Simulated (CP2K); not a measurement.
**CS (carbon monosulfide) at PBE0/TZV2P-MOLOPT-PBE0-GTH (core potential)**

Aim: the vertical singlet–triplet gap of CS (carbon monosulfide) at PBE0/TZV2P-MOLOPT-PBE0-GTH (core potential), from 2 runs. 

The results are computed with CP2K 2026.2.

2 further runs of the same task are left out: 2 set aside as unsound or not needed.

**The experiment to reproduce.**

From NIST CCCBDB, for the gas: dipole moment 1.98 D.

The runs below are set against these values where they give the same quantity.

## 1. The structure to begin with

CS has 2 atoms, charge 0, and is taken as a singlet. SMILES: `[C-]#[S+]`. Geometry: the measured bond length.

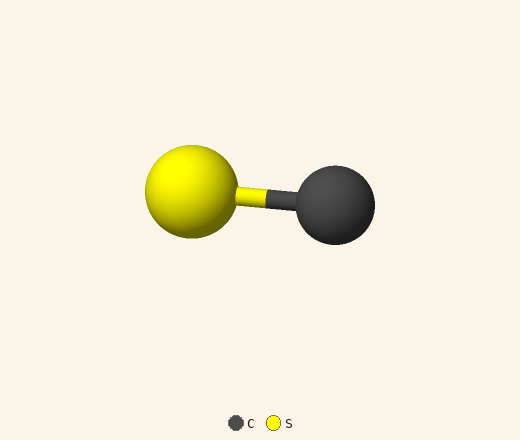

Viewed from a chosen angle; carbon dark grey, sulfur yellow.

## 2. The energy at PBE0/TZV2P-MOLOPT-PBE0-GTH (core potential)

File molecule.xyz:

```xyz
2

C      0.000000     0.000000     0.000000
S      0.000000     0.000000     1.534941
```

File molecule.inp:

```
&FORCE_EVAL
  METHOD QS
  &DFT
    BASIS_SET_FILE_NAME BASIS_MOLOPT_UZH
    BASIS_SET_FILE_NAME BASIS_ADMM_UZH
    POTENTIAL_FILE_NAME POTENTIAL_UZH
    &QS
      METHOD GPW
      EPS_DEFAULT 1.0E-10
    &END QS
    &MGRID
      CUTOFF 400
      REL_CUTOFF 50
      NGRIDS 4
    &END MGRID
    &POISSON
      PERIODIC NONE
      POISSON_SOLVER MULTIPOLE
    &END POISSON
    &SCF
      SCF_GUESS ATOMIC
      EPS_SCF 1.0E-06
      MAX_SCF 40
      &OT
        MINIMIZER DIIS
        PRECONDITIONER FULL_ALL
      &END OT
      &OUTER_SCF
        EPS_SCF 1.0E-06
        MAX_SCF 8
      &END OUTER_SCF
    &END SCF
    &XC
      &XC_FUNCTIONAL
        &PBE
          SCALE_X 0.75
          SCALE_C 1.0
        &END PBE
      &END XC_FUNCTIONAL
      &HF
        FRACTION 0.25
        &SCREENING
          EPS_SCHWARZ 1.0E-09
        &END SCREENING
        &MEMORY
          MAX_MEMORY 1050
        &END MEMORY
      &END HF
    &END XC
    &AUXILIARY_DENSITY_MATRIX_METHOD
      ADMM_TYPE ADMMS
      EXCH_CORRECTION_FUNC PBEX
    &END AUXILIARY_DENSITY_MATRIX_METHOD
    &PRINT
      &MOMENTS
        PERIODIC F
        REFERENCE COM
        MAX_MOMENT 1
      &END MOMENTS
      &MO_CUBES
        NLUMO 3
        NHOMO -1
        WRITE_CUBE F
      &END MO_CUBES
      &HIRSHFELD OFF
      &END HIRSHFELD
    &END PRINT
  &END DFT
  &SUBSYS
    &CELL
      ABC 7 7 8.5
      PERIODIC NONE
    &END CELL
    &TOPOLOGY
      COORD_FILE_NAME molecule.xyz
      COORD_FILE_FORMAT XYZ
      &CENTER_COORDINATES
      &END CENTER_COORDINATES
    &END TOPOLOGY
    &KIND C
      BASIS_SET ORB TZV2P-MOLOPT-PBE0-GTH-q4
      BASIS_SET AUX_FIT admm-tzp-q4
      POTENTIAL GTH-PBE0-q4
    &END KIND
    &KIND S
      BASIS_SET ORB TZV2P-MOLOPT-PBE0-GTH-q6
      BASIS_SET AUX_FIT admm-tzp-q6
      POTENTIAL GTH-PBE0-q6
    &END KIND
  &END SUBSYS
&END FORCE_EVAL

&GLOBAL
  PROJECT_NAME molecule
  RUN_TYPE ENERGY
  PRINT_LEVEL MEDIUM
&END GLOBAL
```

Run with:

```console
$ OMP_NUM_THREADS=1 cp2k.psmp -i molecule.inp -o molecule.out
```

Output:

```text
CP2K| version string:                                       CP2K version 2026.2
[...]
 GLOBAL| Method name                                                        CP2K
[...]
 GLOBAL| Run type                                                         ENERGY
[...]
 DFT| Spin restricted Kohn-Sham (RKS) calculation                            RKS
 DFT| Multiplicity                                                             1
[...]
 DFT| Charge                                                                   0
[...]
 FUNCTIONAL| PBE:
 QS| Method:                                                                 GPW
[...]
 QS| Density cutoff [a.u.]:                                                200.0
[...]
 QS| Relative density cutoff [a.u.]:                                        25.0
[...]
                             - Atoms:                                          2
[...]
                             - Spherical basis functions:                     58
[...]
 Number of electrons:                                                         10
[...]
     1 OT DIIS     0.15E+00    1.3     0.20157161       -14.7680437134 -1.48E+01
[...]
    17 OT DIIS     0.15E+00    0.9     0.00000023       -15.8018295566 -1.99E-11
  *** SCF run converged in    17 steps ***
[...]
  Overlap energy of the core charge distribution:               0.00000079290023
  Self energy of the core charge distribution:                -37.20819758095101
  Core Hamiltonian energy:                                      9.08125762260753
  Hartree energy:                                              16.10888803449244
  Exchange-correlation energy:                                 -2.92906770646369
  Hartree-Fock Exchange energy:                                -0.85471071915232
  Total energy:                                               -15.80182955656682
[...]
                     Mulliken Population Analysis
 #  Atom  Element  Kind  Atomic population                           Net charge
       1     C        1          4.048537                             -0.048537
       2     S        2          5.951463                              0.048537
 # Total charge                             10.000000                 -0.000000
[...]
  Dipole moment [Debye]
    X=  0.4613640E-06 Y=  0.1651590E-06 Z=  0.2038964E+01  Total=      2.0389642
[...]
 HOMO - LUMO gap [eV] :    6.546301
 ENERGY| Total FORCE_EVAL ( QS ) energy [hartree]            -15.801829556566819
[...]
```

Wall time 18 s (1 thread of Arm Neoverse V2, shared host); peak memory 0.51 GiB.

## 3. The triplet at the same level

molecule.xyz is that of step 2.

File calc.inp:

```
&GLOBAL
 PROJECT_NAME calc
 RUN_TYPE ENERGY
 PRINT_LEVEL MEDIUM
&END

&FORCE_EVAL
 METHOD QS
 &DFT
  BASIS_SET_FILE_NAME BASIS_MOLOPT_UZH
  BASIS_SET_FILE_NAME BASIS_ADMM_UZH
  POTENTIAL_FILE_NAME POTENTIAL_UZH
  MULTIPLICITY 3
  SPIN_POLARIZED T
  &QS
   METHOD GPW
   EPS_DEFAULT 1.0E-10
  &END
  &MGRID
   CUTOFF 400
   REL_CUTOFF 50
   NGRIDS 4
  &END
  &POISSON
   PERIODIC NONE
   POISSON_SOLVER MULTIPOLE
  &END
  &SCF
   SCF_GUESS ATOMIC
   EPS_SCF 1.0E-06
   MAX_SCF 40
   &OT
    MINIMIZER DIIS
    PRECONDITIONER FULL_ALL
   &END
   &OUTER_SCF
    EPS_SCF 1.0E-06
    MAX_SCF 10
   &END
  &END
  &XC
   &XC_FUNCTIONAL
    &PBE
     SCALE_X 0.75
     SCALE_C 1.0
    &END
   &END
   &HF
    FRACTION 0.25
    &SCREENING
     EPS_SCHWARZ 1.0E-09
    &END
    &MEMORY
     MAX_MEMORY 1050
    &END
   &END
  &END
  &AUXILIARY_DENSITY_MATRIX_METHOD
   ADMM_TYPE ADMMS
   EXCH_CORRECTION_FUNC PBEX
  &END
  &PRINT
   &MOMENTS
    PERIODIC F
    REFERENCE COM
    MAX_MOMENT 1
   &END
   &MO_CUBES
    NLUMO 1
    NHOMO -1
    WRITE_CUBE F
   &END
   &HIRSHFELD OFF
   &END
  &END
 &END
 &SUBSYS
  &CELL
   ABC 7 7 8.5
   PERIODIC NONE
  &END
  &TOPOLOGY
   COORD_FILE_NAME molecule.xyz
   COORD_FILE_FORMAT XYZ
   &CENTER_COORDINATES
   &END
  &END
  &KIND C
   BASIS_SET ORB TZV2P-MOLOPT-PBE0-GTH-q4
   BASIS_SET AUX_FIT admm-tzp-q4
   POTENTIAL GTH-PBE0-q4
  &END
  &KIND S
   BASIS_SET ORB TZV2P-MOLOPT-PBE0-GTH-q6
   BASIS_SET AUX_FIT admm-tzp-q6
   POTENTIAL GTH-PBE0-q6
  &END
 &END
&END
```

Run with:

```console
$ OMP_NUM_THREADS=1 cp2k.psmp -i calc.inp > calc.out 2>&1
```

Output:

```text
CP2K| version string:                                       CP2K version 2026.2
[...]
 GLOBAL| Method name                                                        CP2K
[...]
 GLOBAL| Run type                                                         ENERGY
[...]
 DFT| Spin unrestricted (spin-polarized) Kohn-Sham calculation               UKS
 DFT| Multiplicity                                                             3
[...]
 DFT| Charge                                                                   0
[...]
 FUNCTIONAL| PBE:
 QS| Method:                                                                 GPW
[...]
 QS| Density cutoff [a.u.]:                                                200.0
[...]
 QS| Relative density cutoff [a.u.]:                                        25.0
[...]
                             - Atoms:                                          2
[...]
                             - Spherical basis functions:                     58
[...]
 Number of electrons:                                                          6
[...]
     1 OT DIIS     0.15E+00    2.8     0.09307200       -14.6661698359 -1.47E+01
[...]
    35 OT DIIS     0.15E+00    2.4     0.00000032       -15.6910324694 -6.18E-09
  *** SCF run converged in    35 steps ***
[...]
  Overlap energy of the core charge distribution:               0.00000079290023
  Self energy of the core charge distribution:                -37.20819758095101
  Core Hamiltonian energy:                                      9.31005671692208
  Hartree energy:                                              16.05858331085931
  Exchange-correlation energy:                                 -2.97365535304986
  Hartree-Fock Exchange energy:                                -0.87782035608619
  Total energy:                                               -15.69103246940544
[...]
                     Mulliken Population Analysis
 #  Atom  Element  Kind  Atomic population (alpha,beta) Net charge  Spin moment
       1     C        1         2.845014     1.099248     0.055738     1.745766
       2     S        2         3.154986     2.900752    -0.055738     0.254234
 # Total charge and spin        6.000000     4.000000    -0.000000     2.000000
[...]
  Dipole moment [Debye]
    X= -0.3932647E-05 Y=  0.8083960E-05 Z= -0.6904454E-01  Total=      0.0690445
[...]
 HOMO - LUMO gap [eV] :    4.208962
 ENERGY| Total FORCE_EVAL ( QS ) energy [hartree]            -15.691032469405435
[...]
```

Wall time 3.1 min (1 thread of Arm Neoverse V2, shared host); peak memory 0.65 GiB.

## 4. What came out

At PBE0/TZV2P-MOLOPT-PBE0-GTH (core potential):

| quantity | value |
| --- | --- |
| singlet: total energy | -15.80183 Eh |
| singlet: dipole moment | 2.04 D |
| singlet: HOMO energy | -8.76 eV |
| singlet: LUMO energy | -2.21 eV |
| singlet: HOMO–LUMO gap | 6.55 eV |
| triplet: total energy | -15.69103 Eh |
| triplet: dipole moment | 0.07 D |
| triplet: HOMO energy (highest over α and β) | -5.29 eV |
| triplet: LUMO energy (lowest over α and β) | -4.56 eV |
| triplet: ⟨S²⟩ | 2.047 |
| vertical energy of the triplet above the singlet | 3.015 eV |

At this shape the triplet lies 3.01 eV (70 kcal/mol) above the singlet. At PBE0/TZV2P-MOLOPT-PBE0-GTH: The measured dipole moment is 1.98 D (NIST CCCBDB); the computed value is 0.06 D (3.0 %) too high.
